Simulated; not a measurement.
Single-point calculation of Si

System: Si (2 atoms in the cell).
Method: DFT PBE, scalar-relativistic, plane waves, PAW, no spin polarisation.

The structure derives from an entry of the Crystallography Open Database. It belongs to a series of runs on one base structure; here: band edges of the strained film's bulk. Figures and captions count atoms from 1; the log counts them from 0 in places.

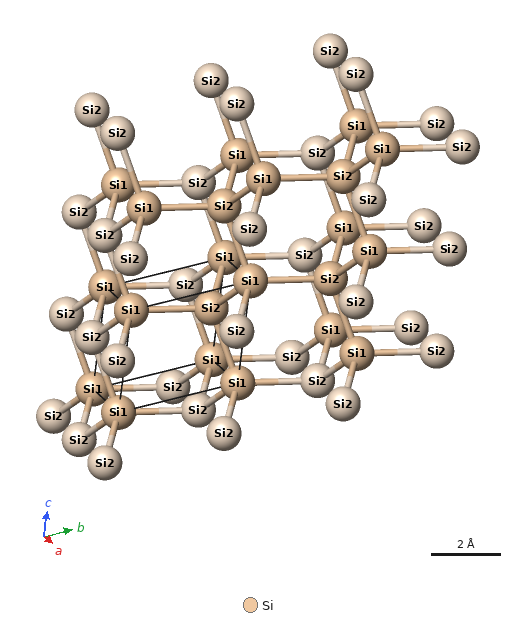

**Figure 1.** The structure (ball-and-stick view of the reduced cell, repeated 1 × 2 × 2, seen slightly off an axis; neighbours outside the cell are drawn fainter; atoms are numbered from 1 in the order of the input). An atom can appear more than once, as a periodic image.

### Input file
```yaml
crystal:
  lattice:
    - [3.8488726121, 5.03e-08, 0.0008187222]
    - [-1.9244362625, 3.3332214831, -0.0008187222]
    - [1.9251119931, -1.1114639274, 3.1656434068]
  atoms:
    - { symbol: Si, position: [-0.0003032416, 0.0003032416, 0.0008571955] }
    - { symbol: Si, position: [0.7503032416, 0.2496967584, 0.7491428045] }
basis:
  ecutwfc: 420
kpoints:
  mp_grid: { grid: [9, 9, 8] }
  band_path: { path: [VBM, CBM], npoints: 2 }
hamiltonian:
  xc: pbe
scf:
  occupations: { method: gaussian, width: 0.02 }
output:
  forces: true
  stress: true
  eigenvalues: true
```

Machine: 1 thread of Intel Xeon @ 2.50GHz (Skylake/Cascade Lake), 192 GiB of memory available, shared host.

Command:
```bash
dft run input.yaml --threads 1 --pin off --max-ram 2560MiB --backend cpu --events-out ev --progress --plain --runs-dir out
```

### Output
```
Engine: dft, x86_64-unknown-linux-gnu
Pseudopotentials: kind: paw
Pseudopotential: Si, paw, valence charge 4, recommended cutoff 420 eV (normal), Si.paw
Functional definition: PBE
  parameter kappa = 0.804
  parameter beta = 0.06672455060314922
  exchange = pbe_x(kappa = kappa, mu = beta*pi^2/3)
  correlation = pbe_c(beta = beta)
Crystal: 2 atoms, lattice volume = 40.605 Å³
Basis set: ecut = 420 eV, 791 PW (Γ), exchange–correlation on 54×54×54 points (8 copies of the dense FFT grid, shifted against one another)
Bands: 8, of which v1, the nominal top of the filled ones, is band 4 counted from 1 (3 counted from 0)
Symmetry: 4 space group operations
Space group: C2/m (ITA 12), of the structure as read, at distance tolerance 3.4e-5 Å
k-points: 185 of 648
Non-local potential: Si, projectors of the file, l = 0: 2, l = 1: 2, l = 2: 2
PAW form: soft (Blöchl's): semilocal exchange-correlation on the pseudo side does not see the compensation charge
PAW one-centre angular grid: Si, 110 points (default); XC on 64 Gauss nodes
Initial density: superposition of atomic densities (neutral atoms: chi_scale 0, normalization atom), corrected by the library's trained network
Initial wavefunctions: pseudopotential atomic-orbital guess
Functional: x = pbe(κ = 0.804, μ = 0.2195149727645171), c = pbe(β = 0.06672455060314922)
SCF iter   1: F=—  HF=-1271.617043 eV  |F-HF|=—  |Δ(HF+E_count)|=         —  Δρ=1.24e-3  dr2=3.76e-4  ethr=1.77e-3  ⟨swp⟩=6.2  Hψ=13564  notcnv=0
preconditioner: auto → none  [insulator: Δε(μ)=0.582 eV  Ē_g=9.409 eV  σ=0.020 eV  W_gap=1.00  n_scr=8 (ndim 8)  ℏωp=16.5 eV  f_vac=0.000  D(μ)=0.00/eV (n_scr^D=0)  ε∞_Penn≈4.1]
SCF iter   2: F=—  HF=-1271.617416 eV  |F-HF|=—  |Δ(HF+E_count)|=   3.73e-4  Δρ=5.08e-4  dr2=5.73e-5  ethr=4.70e-6  ⟨swp⟩=2.2  Hψ=3802  notcnv=0
SCF iter   3: F=—  HF=-1271.617466 eV  |F-HF|=—  |Δ(HF+E_count)|=   5.03e-5  Δρ=9.67e-5  dr2=2.36e-6  ethr=7.16e-7  ⟨swp⟩=2.0  Hψ=2220  notcnv=0
iter 4 did not close the SCF: its close was put off for the readings that it lacked (scf_convergence_deferred on its scf_iter line)
SCF iter   4: F=-1271.617468 eV  HF=-1271.617468 eV  |F-HF|=1.87e-8  |Δ(HF+E_count)|=   1.65e-6  Δρ=1.41e-5  dr2=5.46e-8  ethr=2.95e-8  ⟨swp⟩=2.0  Hψ=2220  notcnv=0
iter 5 did not close the SCF: its close was put off for the readings that it lacked (scf_convergence_deferred on its scf_iter line)
SCF iter   5: F=-1271.617468 eV  HF=-1271.617468 eV  |F-HF|=5.84e-10  |Δ(HF+E_count)|=   2.55e-8  Δρ=1.70e-6  dr2=4.77e-10  ethr=6.82e-10  ⟨swp⟩=2.5  Hψ=2285  notcnv=0
SCF iter   6: F=-1271.617468 eV  HF=-1271.617468 eV  |F-HF|=2.73e-12  |Δ(HF+E_count)|=  5.72e-10  Δρ=9.72e-8  dr2=5.14e-12  ethr=5.97e-12  ⟨swp⟩=1.0  Hψ=4413  notcnv=0
SCF 1 converged in 6 iterations: F = -1271.617468 eV  dr2 = 5.14e-12
  greatest PAW one-centre occupation: 0.633 electrons in one spin orbital (limit 2), on the Si atom at site 1 (counted from 0), in its partial waves of l = 0
```

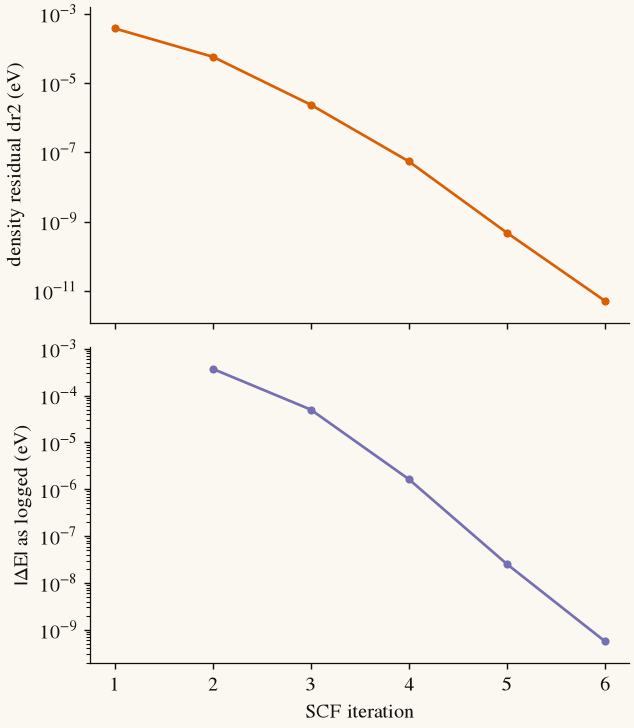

**Figure 2.** Convergence of the self-consistent field: density residual dr2 and size of the energy change against the SCF iteration. The residual falls at every step.

```
NSCF: frozen V_eff on 68 k-points
NSCF: frozen V_eff on 68 k-points
NSCF: frozen V_eff on 68 k-points
NSCF: frozen V_eff on 68 k-points
NSCF: frozen V_eff on 68 k-points
NSCF: frozen V_eff on 62 k-points
NSCF: frozen V_eff on 11 k-points
NSCF: frozen V_eff on 53 k-points
NSCF: frozen V_eff on 36 k-points
NSCF: frozen V_eff on 32 k-points
NSCF: frozen V_eff on 53 k-points
NSCF: frozen V_eff on 20 k-points
NSCF: frozen V_eff on 13 k-points
NSCF: frozen V_eff on 29 k-points
NSCF: frozen V_eff on 7 k-points
NSCF: frozen V_eff on 3 k-points
NSCF: frozen V_eff on 24 k-points
NSCF: frozen V_eff on 7 k-points
NSCF: frozen V_eff on 3 k-points
NSCF: frozen V_eff on 10 k-points
NSCF: frozen V_eff on 4 k-points
NSCF: frozen V_eff on 1 k-points
NSCF: frozen V_eff on 4 k-points
NSCF: frozen V_eff on 3 k-points
SCF converged after 6 iterations
Free energy (F): -1271.617468 eV
Harris-Foulkes:  -1271.617468 eV  (|F-HF|=2.73e-12)
Internal energy: -1271.617468 eV  (E = F + TS)
E sigma→0 (E₀):  -1271.617468 eV
Fermi energy:    6.395680 eV
--- Per-component energies (eV) ---
  E_band       = 8.483718
  E_kinetic    = 80.393736
  E_local      = -55.679868  (includes V_loc(G=0)·N_el)
  E_nonlocal   = 51.843661
  E_hartree    = 15.086686
  E_xc         = -110.232975
  E_vxc        = -93.298914  (∫ρ·V_xc dr)
  E_paw        = -1025.560182  (= ΣΔE_a)
  E_vpaw       = -4.948283  (= ΣTr[D̂ρ^β])
  E_aug_tail   = 0.000012  (compensation charges beyond the density's cutoff)
  E_ewald      = -227.468539
  E_smearing   = -0.000000  (= −TS)
  E_closure    = 0.000000  (closes the sum)
  Σ components = -1271.617468   (vs F -1271.617468, Δ=0.00e0)
--- Forces (eV/Å), atoms counted from 1 ---
  atom   1  Si     0.00079926    -0.00046146     0.00386263
  atom   2  Si    -0.00079926     0.00046146    -0.00386263
  max |Σ_I F_I| component: 0.00e0 eV/Å
--- Stress (GPa, compression-positive) ---
        1.056624       0.005820      -0.001205
        0.005820       1.063345       0.000696
       -0.001205       0.000696      -0.022463
  P = ⅓ Tr σ = 0.6992 GPa (6.992 kbar)
--- Band table (eV; the first three rows and the last of 185) ---
  k-point 0: bands = ["-5.7821", "6.0427", "6.1040", "6.1047", "8.5753", "8.6643", "8.6675", "9.2973"]
  k-point 1: bands = ["-5.5827", "4.4357", "5.8253", "5.8256", "8.5848", "9.0747", "9.0776", "10.6158"]
  k-point 2: bands = ["-5.0017", "2.1381", "5.3667", "5.3674", "8.1248", "9.5906", "9.5913", "12.8584"]
  k-point 184: bands = ["-1.8007", "-1.5002", "2.5865", "3.4066", "6.9778", "7.8972", "15.0051", "15.3305"]
```

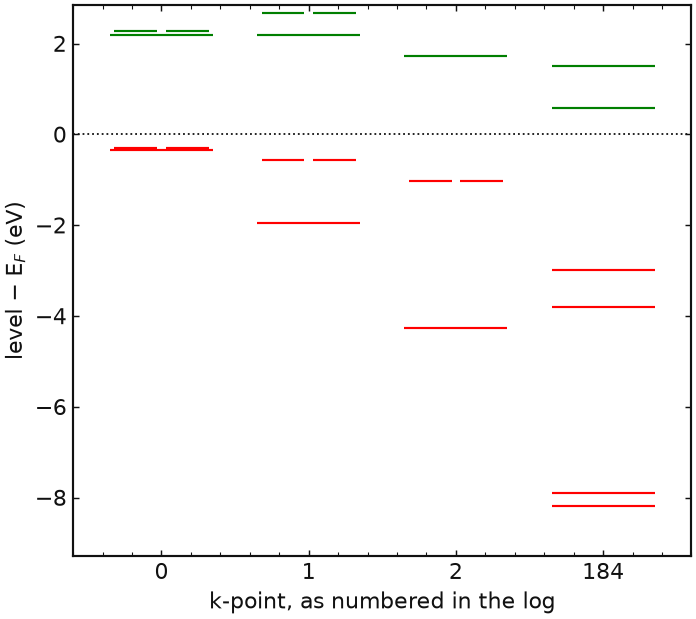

**Figure 3.** Kohn–Sham levels near the Fermi level (dotted) at the few k-points that the log prints; levels within 0.02 eV of each other stand side by side. Among these points the highest filled and lowest empty levels are 0.87 eV apart; the gap on the full mesh, 0.58 eV, has an edge at a point that isn't printed.

### Key numbers

- outcome: converged
- space group (tolerance 0.01 Å): R-3m (166)
- electrons treated: 8
- free energy: −1271.6175 eV
- Fermi energy: 6.396 eV
- gap on the k-point mesh: 0.58 eV
- gap on the band path: 0.57 eV
- pressure: 0.70 GPa
- largest force (length of the vector): 0.004 eV/Å
- wall time: 13 s
- peak memory: 0.4 GiB
